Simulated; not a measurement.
**The substitutional impurity F_N in AlN (P6_3mc) at charge −1**

Wanted: the geometry of F_N at charge −1 in AlN (P6_3mc), and the states that it brings. We take a cell of 72 host atoms with 1 N taken out and 1 F put in.

Main program and level: unnamed code; plane-wave PAW DFT, r2SCAN; relaxation and single points of a defect supercell at fixed charge in a uniform background.

**1. Starting point**

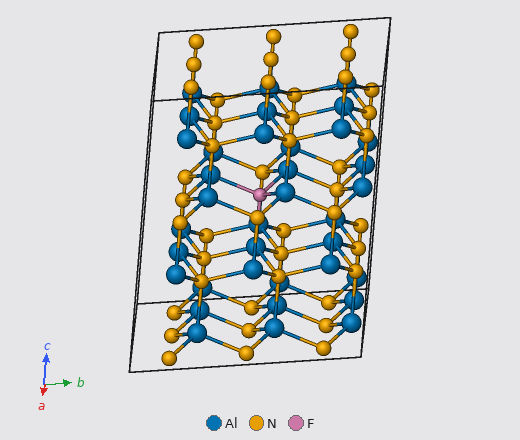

The cell as given, slightly off an axis (aluminium blue, nitrogen orange, fluorine pink). Some periodic images of atoms are drawn too.

The cell holds 72 atoms: 36 Al, 35 N and 1 F. Cell: a = 9.320 Å, b = 9.320 Å, c = 9.956 Å, α = 90.0°, β = 90.0°, γ = 120.0°. It derives from AlN (space group P6_3mc). Nearest the centre at fractional (0.556, 0.444, 0.440): F35 at 0.00 Å, Al26 at 1.89 Å, Al58 at 1.89 Å, Al34 at 1.89 Å, Al33 at 1.90 Å, N28 at 3.07 Å, N32 at 3.07 Å, N60 at 3.07 Å. The cell carries charge −1.

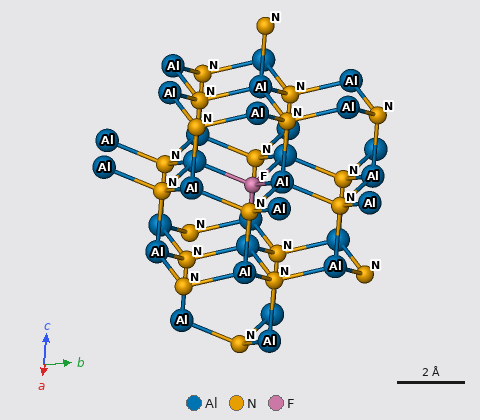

The atoms within 5 Å of the centre.

Structure file:

```xyz
72
Lattice="9.3196 0.0000 0.0000 -4.6598 8.0710 0.0000 0.0000 0.0000 9.9565" Properties=species:S:1:pos:R:3 pbc="T T T"
Al    1.5533    0.8968    2.4852
Al    0.0000    1.7936    4.9743
N     1.5533    0.8968    4.3848
N     0.0000    1.7936    1.8957
Al    1.5533    0.8968    7.4634
Al    0.0000    1.7936    9.9525
N     1.5533    0.8968    9.3631
N     0.0000    1.7936    6.8739
Al    0.0000    3.5871    2.4852
Al   -1.5533    4.4839    4.9743
N     0.0000    3.5871    4.3848
N    -1.5533    4.4839    1.8957
Al    0.0000    3.5871    7.4634
Al   -1.5533    4.4839    9.9525
N     0.0000    3.5871    9.3631
N    -1.5533    4.4839    6.8739
Al   -1.5533    6.2774    2.4852
Al   -3.1065    7.1742    4.9743
N    -1.5533    6.2774    4.3848
N    -3.1065    7.1742    1.8957
Al   -1.5533    6.2774    7.4634
Al   -3.1065    7.1742    9.9525
N    -1.5533    6.2774    9.3631
N    -3.1065    7.1742    6.8739
Al    4.6598    0.8968    2.4852
Al    3.1065    1.7936    4.9743
N     4.6598    0.8968    4.3848
N     3.1065    1.7936    1.8957
Al    4.6598    0.8968    7.4634
Al    3.1065    1.7936    9.9525
N     4.6598    0.8968    9.3631
N     3.1065    1.7936    6.8739
Al    3.1065    3.5871    2.4852
Al    1.5533    4.4839    4.9743
F     3.1065    3.5871    4.3848
N     1.5533    4.4839    1.8957
Al    3.1065    3.5871    7.4634
Al    1.5533    4.4839    9.9525
N     3.1065    3.5871    9.3631
N     1.5533    4.4839    6.8739
Al    1.5533    6.2774    2.4852
Al    0.0000    7.1742    4.9743
N     1.5533    6.2774    4.3848
N     0.0000    7.1742    1.8957
Al    1.5533    6.2774    7.4634
Al    0.0000    7.1742    9.9525
N     1.5533    6.2774    9.3631
N     0.0000    7.1742    6.8739
Al    7.7663    0.8968    2.4852
Al    6.2130    1.7936    4.9743
N     7.7663    0.8968    4.3848
N     6.2130    1.7936    1.8957
Al    7.7663    0.8968    7.4634
Al    6.2130    1.7936    9.9525
N     7.7663    0.8968    9.3631
N     6.2130    1.7936    6.8739
Al    6.2130    3.5871    2.4852
Al    4.6598    4.4839    4.9743
N     6.2130    3.5871    4.3848
N     4.6598    4.4839    1.8957
Al    6.2130    3.5871    7.4634
Al    4.6598    4.4839    9.9525
N     6.2130    3.5871    9.3631
N     4.6598    4.4839    6.8739
Al    4.6598    6.2774    2.4852
Al    3.1065    7.1742    4.9743
N     4.6598    6.2774    4.3848
N     3.1065    7.1742    1.8957
Al    4.6598    6.2774    7.4634
Al    3.1065    7.1742    9.9525
N     4.6598    6.2774    9.3631
N     3.1065    7.1742    6.8739
```

The host's dielectric constants go in as inputs: (4.49, 4.49, 4.72) for the electrons alone, (8.15, 8.15, 9.65) with the ions, computed on the host (DFPT, PBEsol, on the r2SCAN cell), and a cell off the functional's own equilibrium shifts the ionic part.

The cell's shortest repeat is 9.3 Å.

The total moment is held at 1 μB.

**2. Geometry, r2SCAN**

Random displacements of about 0.05 Å break the site symmetry at the start, so that the relaxation can reach a distorted minimum if there is one. Forces are taken at one point at (¼, ¼, ¼). The cell holds 1 electron more than the neutral one, with a uniform background that keeps it neutral on the whole. The electron count is odd, so at least one spin is unpaired; this run locks the moment at 1 μB.

qm1_M1.relax/input.yaml reads:

```yaml
crystal:
  lattice:
    - [9.31956554, 9.0e-08, 0.0]
    - [-4.65978284, 8.07098046, 0.0]
    - [0.0, 0.0, 9.95647772]
  atoms:
    - { symbol: Al, position: [0.22222222, 0.11111111, 0.24960167] }
    - { symbol: Al, position: [0.11111111, 0.22222222, 0.49960167] }
    - { symbol: "N", position: [0.22222222, 0.11111111, 0.44039833] }
    - { symbol: "N", position: [0.11111111, 0.22222222, 0.19039833] }
    - { symbol: Al, position: [0.22222222, 0.11111111, 0.74960167] }
    - { symbol: Al, position: [0.11111111, 0.22222222, 0.99960167] }
    - { symbol: "N", position: [0.22222222, 0.11111111, 0.94039833] }
    - { symbol: "N", position: [0.11111111, 0.22222222, 0.69039833] }
    - { symbol: Al, position: [0.22222222, 0.44444444, 0.24960167] }
    - { symbol: Al, position: [0.11111111, 0.55555556, 0.49960167] }
    - { symbol: "N", position: [0.22222222, 0.44444444, 0.44039833] }
    - { symbol: "N", position: [0.11111111, 0.55555556, 0.19039833] }
    - { symbol: Al, position: [0.22222222, 0.44444444, 0.74960167] }
    - { symbol: Al, position: [0.11111111, 0.55555556, 0.99960167] }
    - { symbol: "N", position: [0.22222222, 0.44444444, 0.94039833] }
    - { symbol: "N", position: [0.11111111, 0.55555556, 0.69039833] }
    - { symbol: Al, position: [0.22222222, 0.77777778, 0.24960167] }
    - { symbol: Al, position: [0.11111111, 0.88888889, 0.49960167] }
    - { symbol: "N", position: [0.22222222, 0.77777778, 0.44039833] }
    - { symbol: "N", position: [0.11111111, 0.88888889, 0.19039833] }
    - { symbol: Al, position: [0.22222222, 0.77777778, 0.74960167] }
    - { symbol: Al, position: [0.11111111, 0.88888889, 0.99960167] }
    - { symbol: "N", position: [0.22222222, 0.77777778, 0.94039833] }
    - { symbol: "N", position: [0.11111111, 0.88888889, 0.69039833] }
    - { symbol: Al, position: [0.55555556, 0.11111111, 0.24960167] }
    - { symbol: Al, position: [0.44444444, 0.22222222, 0.49960167] }
    - { symbol: "N", position: [0.55555556, 0.11111111, 0.44039833] }
    - { symbol: "N", position: [0.44444444, 0.22222222, 0.19039833] }
    - { symbol: Al, position: [0.55555556, 0.11111111, 0.74960167] }
    - { symbol: Al, position: [0.44444444, 0.22222222, 0.99960167] }
    - { symbol: "N", position: [0.55555556, 0.11111111, 0.94039833] }
    - { symbol: "N", position: [0.44444444, 0.22222222, 0.69039833] }
    - { symbol: Al, position: [0.55555556, 0.44444444, 0.24960167] }
    - { symbol: Al, position: [0.44444444, 0.55555556, 0.49960167] }
    - { symbol: F, position: [0.55555556, 0.44444444, 0.44039833] }
    - { symbol: "N", position: [0.44444444, 0.55555556, 0.19039833] }
    - { symbol: Al, position: [0.55555556, 0.44444444, 0.74960167] }
    - { symbol: Al, position: [0.44444444, 0.55555556, 0.99960167] }
    - { symbol: "N", position: [0.55555556, 0.44444444, 0.94039833] }
    - { symbol: "N", position: [0.44444444, 0.55555556, 0.69039833] }
    - { symbol: Al, position: [0.55555556, 0.77777778, 0.24960167] }
    - { symbol: Al, position: [0.44444444, 0.88888889, 0.49960167] }
    - { symbol: "N", position: [0.55555556, 0.77777778, 0.44039833] }
    - { symbol: "N", position: [0.44444444, 0.88888889, 0.19039833] }
    - { symbol: Al, position: [0.55555556, 0.77777778, 0.74960167] }
    - { symbol: Al, position: [0.44444444, 0.88888889, 0.99960167] }
    - { symbol: "N", position: [0.55555556, 0.77777778, 0.94039833] }
    - { symbol: "N", position: [0.44444444, 0.88888889, 0.69039833] }
    - { symbol: Al, position: [0.88888889, 0.11111111, 0.24960167] }
    - { symbol: Al, position: [0.77777778, 0.22222222, 0.49960167] }
    - { symbol: "N", position: [0.88888889, 0.11111111, 0.44039833] }
    - { symbol: "N", position: [0.77777778, 0.22222222, 0.19039833] }
    - { symbol: Al, position: [0.88888889, 0.11111111, 0.74960167] }
    - { symbol: Al, position: [0.77777778, 0.22222222, 0.99960167] }
    - { symbol: "N", position: [0.88888889, 0.11111111, 0.94039833] }
    - { symbol: "N", position: [0.77777778, 0.22222222, 0.69039833] }
    - { symbol: Al, position: [0.88888889, 0.44444444, 0.24960167] }
    - { symbol: Al, position: [0.77777778, 0.55555556, 0.49960167] }
    - { symbol: "N", position: [0.88888889, 0.44444444, 0.44039833] }
    - { symbol: "N", position: [0.77777778, 0.55555556, 0.19039833] }
    - { symbol: Al, position: [0.88888889, 0.44444444, 0.74960167] }
    - { symbol: Al, position: [0.77777778, 0.55555556, 0.99960167] }
    - { symbol: "N", position: [0.88888889, 0.44444444, 0.94039833] }
    - { symbol: "N", position: [0.77777778, 0.55555556, 0.69039833] }
    - { symbol: Al, position: [0.88888889, 0.77777778, 0.24960167] }
    - { symbol: Al, position: [0.77777778, 0.88888889, 0.49960167] }
    - { symbol: "N", position: [0.88888889, 0.77777778, 0.44039833] }
    - { symbol: "N", position: [0.77777778, 0.88888889, 0.19039833] }
    - { symbol: Al, position: [0.88888889, 0.77777778, 0.74960167] }
    - { symbol: Al, position: [0.77777778, 0.88888889, 0.99960167] }
    - { symbol: "N", position: [0.88888889, 0.77777778, 0.94039833] }
    - { symbol: "N", position: [0.77777778, 0.88888889, 0.69039833] }
  host:
    repeats: [3, 3, 2]
    atoms:
      - { symbol: Al, position: [0.66666667, 0.33333333, 0.49920333] }
      - { symbol: Al, position: [0.33333333, 0.66666667, 0.99920333] }
      - { symbol: "N", position: [0.66666667, 0.33333333, 0.88079667] }
      - { symbol: "N", position: [0.33333333, 0.66666667, 0.38079667] }
total_charge: -1
basis:
  ecutwfc: 500
  xc_grid: 2
hamiltonian:
  xc: r2scan
  pseudopotentials: { kind: paw, paw: { folder: soft_1 } }
kpoints:
  mp_grid: { grid: [1, 1, 1], shift: [0.25, 0.25, 0.25] }
magnetization:
  spin_polarized: true
  initial_magnetization: 1
  spin_locking: { lock_magnetization: hard }
scf:
  occupations: { method: fixed }
  max_iter: 80
output:
  forces: true
  charged_corrections:
    epsilon: [4.49, 4.49, 4.72]
    static_epsilon: [8.15, 8.15, 9.65]
    defect_position: [0.555556, 0.444444, 0.440398]
relax:
  f_tol: 0.02
  max_steps: 80
  random_displacement: { amplitude: 0.05, seed: 2813 }
checkpoint:
  write: "../qm1_M1.relax.run"
  compress: false
  write_wavefunctions: true
  write_every: 100000
```

Launch:

```console
$ dft run input.yaml --threads 4 --pin off --max-ram 7536MiB --backend cpu --events-out ev --progress --plain --runs-dir out
```

Numbers of over 12 decimals in the logs are rounded to 6 here.

The program printed:

```text
[... repeated set-up lines and file paths are left out, and long positions are rounded to six places ...]
Warning: This run holds its total moment fixed (magnetization.spin_locking.lock_magnetization: hard) and mixes its density by anderson or broyden (scf.mixing.algorithm, typed or taken by auto). [...]
Engine: dft, aarch64-unknown-linux-gnu
Pseudopotentials: kind: paw
Pseudopotential: Al, paw, valence charge 3, recommended cutoff 500 eV (meta_gga), soft_1/Al.paw
Pseudopotential: N, paw, valence charge 5, recommended cutoff 500 eV (meta_gga), soft_1/N.paw
Pseudopotential: F, paw, valence charge 7, recommended cutoff 500 eV (meta_gga), soft_1/F.paw
Functional definition: r2SCAN
  parameter k0 = 0.174
  parameter k1 = 0.065
  parameter a1 = 4.9479
  exchange = r2scan_x(k0 = k0, k1 = k1, a1 = a1)
  correlation = r2scan_c
Crystal: 72 atoms, lattice volume = 748.907 Å³
Basis set: ecut = 500 eV, 18913 PW (Γ), exchange–correlation on 144×144×150 points (8 copies of the dense FFT grid, shifted against one another)
Bands: 218, of which v1, the nominal top of the filled ones, is band 146 counted from 1 (145 counted from 0)
Symmetry: 1 space group operations
k-points: 1
Non-local potential: Al, projectors of the file, l = 0: 2, l = 1: 2, l = 2: 1
Non-local potential: N, projectors of the file, l = 0: 2, l = 1: 2, l = 2: 1
Non-local potential: F, projectors of the file, l = 0: 2, l = 1: 2, l = 2: 1
PAW form: soft (Blöchl's): semilocal exchange-correlation on the pseudo side does not see the compensation charge
PAW frozen core: Al, regenerated for the run's functional (the file was generated under x = pbe(κ = 0.804, μ = 0.219515), c = pbe(β = 0.066725))
PAW frozen core: N, regenerated for the run's functional (the file was generated under x = pbe(κ = 0.804, μ = 0.219515), c = pbe(β = 0.066725))
PAW frozen core: F, regenerated for the run's functional (the file was generated under x = pbe(κ = 0.804, μ = 0.219515), c = pbe(β = 0.066725))
PAW one-centre angular grid: Al, 302 points (default); XC on 160 Gauss nodes
PAW one-centre angular grid: N, 302 points (default); XC on 160 Gauss nodes
PAW one-centre angular grid: F, 302 points (default); XC on 160 Gauss nodes
Initial density: superposition of atomic densities (chi_scale 0.1, normalization cell, long waves kept (reshape's long-wave potential 0.51 eV rms))
Starting moments: Σ|m| = 1 μB on 72 of 72 sites
Initial wavefunctions: pseudopotential atomic-orbital guess
Functional: x = r2scan, c = r2scan; τ floored in thin density (d = 2e-4 eV/Å³)
SCF iter   1: F=—  HF=-33880.625395 eV  |F-HF|=—  |Δ(HF+E_count)|=         —  Δρ=7.56e-2 (↑7.56e-2 ↓7.56e-2)  dr2=2.38e2  dr2_τ=5.17e0  dr2_m=1.02e-2  M=1.000 μB ∫|m|=1.002 μB  β_m=1.20  ethr=3.10e-3  ⟨swp⟩=5.0  Hψ=1494  notcnv=0  defer=138
preconditioner: auto → Resta (q_TF=auto, 2.331 Å⁻¹)  ε∞=3.3  [insulator: Δε(μ)=0.102 eV  Ē_g=15.245 eV  n_scr=156 (ndim 8)  ℏωp=23.1 eV  f_vac=0.000  ε∞_Penn≈3.3]
spin=Collinear: Resta preconditioning applied to the charge; magnetization (m = ρ↑ − ρ↓) channel mixes plain (no charge-response kernel on spin).
SCF iter   2: F=—  HF=-33834.488539 eV  |F-HF|=—  |Δ(HF+E_count)|=    4.61e1  Δρ=3.46e-2 (↑3.43e-2 ↓3.46e-2)  dr2=5.06e1  dr2_τ=4.75e-1  dr2_m=9.10e-3  M=1.000 μB ∫|m|=1.065 μB  β_m=1.20  ethr=3.10e-3  ⟨swp⟩=4.0  Hψ=1001  notcnv=0  defer=134  κ⁻¹=1.0e0(r=1)
SCF iter   3: F=—  HF=-33828.318452 eV  |F-HF|=—  |Δ(HF+E_count)|=    6.17e0  Δρ=1.90e-2 (↑1.90e-2 ↓1.89e-2)  dr2=8.21e0  dr2_τ=8.24e-2  dr2_m=5.80e-3  M=1.000 μB ∫|m|=1.115 μB  β_m=1.20  ethr=3.10e-3  ⟨swp⟩=4.0  Hψ=768  notcnv=0  defer=139  κ⁻¹=6.2e-2(r=2)
SCF iter   4: F=—  HF=-33828.779729 eV  |F-HF|=—  |Δ(HF+E_count)|=   4.61e-1  Δρ=1.25e-2 (↑1.25e-2 ↓1.22e-2)  dr2=2.51e0  dr2_τ=3.39e-2  dr2_m=8.52e-3  M=1.000 μB ∫|m|=1.174 μB  β_m=1.20  ethr=2.82e-3  ⟨swp⟩=4.5  Hψ=765  notcnv=0  defer=138  κ⁻¹=5.6e-3(r=3)
[...]
Magnetization: 1.0000 μB (146.0000 up, 145.0000 down)
Absolute magnetization: 1.2196 μB (∫|ρ↑−ρ↓|, with the PAW one-centre terms)
Spin contamination: 0.0238 ħ² per cell (⟨S²⟩ above its minimum at these occupations)
Per-site moments (μB) at R_I (Å): [(5.669686887137924e-5, 0.783765), (4.172433783406817e-5, 0.783586), (-0.00229805, 0.777582), [... 69 left out ...]
Free energy (F): -33834.833908 eV
Harris-Foulkes:  -33834.833908 eV  (|F-HF|=2.24e-9)
Internal energy: -33834.833908 eV  (E = F + TS)
E sigma→0 (E₀):  -33834.833908 eV
Fermi energy:    11.005073 (↑ 11.005073, ↓ 9.100610) eV
--- Per-component energies (eV) ---
  E_band       = 387.666871
  E_kinetic    = 5770.067571
  E_local      = -8101.205562  (includes V_loc(G=0)·N_el)
  E_nonlocal   = 1626.210704
  E_hartree    = 3046.772983
  E_xc         = -3494.918248
  E_vxc        = -4288.024652  (∫ρ·V_xc dr)
  E_paw        = -21858.813840  (= ΣΔE_a)
  E_vpaw       = -943.298325  (= ΣTr[D̂ρ^β])
  E_aug_tail   = 0.000635  (compensation charges beyond the density's cutoff)
  E_vtau       = 230.370680  (kinetic-family band-sum trace: ∫τ·v_τ [+ j·A + Jᵃ·Aᵃ] dr)
  E_ewald      = -10819.718100
  E_core_change = -3.230051  (= ΣΔE_core)
  E_smearing   = -0.000000  (= −TS)
  E_closure    = 0.000000  (closes the sum)
  E_deformation_potential = -17.215501  (in the stress; not in F)
  Σ components = -33834.833908   (vs F -33834.833908, Δ=0.00e0)
--- Forces (eV/Å), atoms counted from 1 ---
  atom   1  Al     0.00275469     0.00237481    -0.00328338
  atom   2  Al    -0.00145841    -0.00036985     0.00270500
  [... 23 atoms left out ...]
  atom  26  Al     0.00917687     0.00471577    -0.00079004
  [... 1 atom left out ...]
  atom  28  N      0.00217614    -0.00480783     0.00002697
  [... 3 atoms left out ...]
  atom  32  N     -0.00317059     0.00224467     0.00538965
  atom  33  Al    -0.00067595     0.00229096    -0.01981622
  atom  34  Al     0.00896081     0.00870530     0.00012261
  atom  35  F     -0.00546156     0.00112334     0.01818596
  [... 4 atoms left out ...]
  atom  40  N     -0.00021520    -0.00364893     0.00125879
  [... 17 atoms left out ...]
  atom  58  Al    -0.01773185    -0.01001325    -0.00923490
  [... 1 atom left out ...]
  atom  60  N      0.00119771     0.00092372     0.00326239
  [... 3 atoms left out ...]
  atom  64  N     -0.00018863    -0.00228198     0.00310703
  [... 8 atoms left out ...]
  max |Σ_I F_I| component: 4.98e-2 eV/Å
--- Charged-cell corrections in eV (Makov–Payne, q = -1.000 e, ε = [8.150, 8.150, 9.650]) ---
  F (periodic)     = -33834.833908  (uncorrected; the corrections below are reported, never added to it)
  E_corr1          = +0.262777  (monopole, q²α_M/2ε̄L, of the cell on which ε is isotropic)
  F Makov-Payne    = -33834.571130  (F + E_corr1; no measured alignment; for a localised charge, not one spread in a band: unchecked)
  no potential alignment in this run, which stands beside a crystal: run the host's input off dft write-host-input, and read the two finished runs by dft place-levels (neither reads a slab, a wire or a sheet, whose cell leaves a vacuum)
--- Band table (eV) ---
  k-point 0 ↑: bands = ["-18.8951", "-8.7896", "-8.4896", "-8.4636", [... 210 left out ...] "17.8343", "17.9334", "18.1734", "18.3178"]
  k-point 0 ↓: bands = ["-18.8663", "-8.7833", "-8.4826", "-8.4580", [... 210 left out ...] "17.8525", "17.9643", "18.2388", "18.3594"]
--- Relaxed structure (17 steps of the walk, 14 accepted, 0 SCFs on fresh bases) ---
  F+E_penalty+E_count = -33834.83390753 eV   max|allowed force component| = 1.912e-2 eV/Å
  atoms:
    - { symbol: Al, position: [0.226143, 0.111548, 0.253188] }
    - { symbol: Al, position: [0.115510, 0.224233, 0.500071] }
    [... 23 atoms left out ...]
    - { symbol: Al, position: [0.460793, 0.232388, 0.508811] }
    [... 1 atom left out ...]
    - { symbol: N, position: [0.442453, 0.212755, 0.177941] }
    [... 3 atoms left out ...]
    - { symbol: N, position: [0.441137, 0.215010, 0.701831] }
    - { symbol: Al, position: [0.547266, 0.440519, 0.204379] }
    - { symbol: Al, position: [0.465401, 0.562279, 0.506561] }
    - { symbol: F, position: [0.459754, 0.397787, 0.367039] }
    [... 4 atoms left out ...]
    - { symbol: N, position: [0.442259, 0.556458, 0.699602] }
    [... 17 atoms left out ...]
    - { symbol: Al, position: [0.758918, 0.549092, 0.513908] }
    [... 1 atom left out ...]
    - { symbol: N, position: [0.776145, 0.554559, 0.188091] }
    [... 3 atoms left out ...]
    - { symbol: N, position: [0.786481, 0.559279, 0.705939] }
    [... 8 atoms left out ...]
[key lines of the parts left out:]
SCF converged after 2 iterations
```

Elapsed: 9.5 min, on 4 threads of Arm Neoverse V1, shared host; peak memory 2.7 GiB; 37 min of CPU time.

(Part 1 of 2 ends here.)

[Logs are printed without paths, hosts, clocks, repeated set-up lines and the standing remarks that a program may print on its own settings, such as how far it seeks lower states.]

[Hosts, paths, dates, database ids (printed as entryN), source tags and the programs' standing remarks are cut or masked in the printed files.]

[A defect's name tells the site on which it was built; relaxed atoms can leave that site.]

[For some hosts the program warned that the k-mesh of the response run may be too coarse for force constants and the static dielectric constant; such warnings are not shown here.]
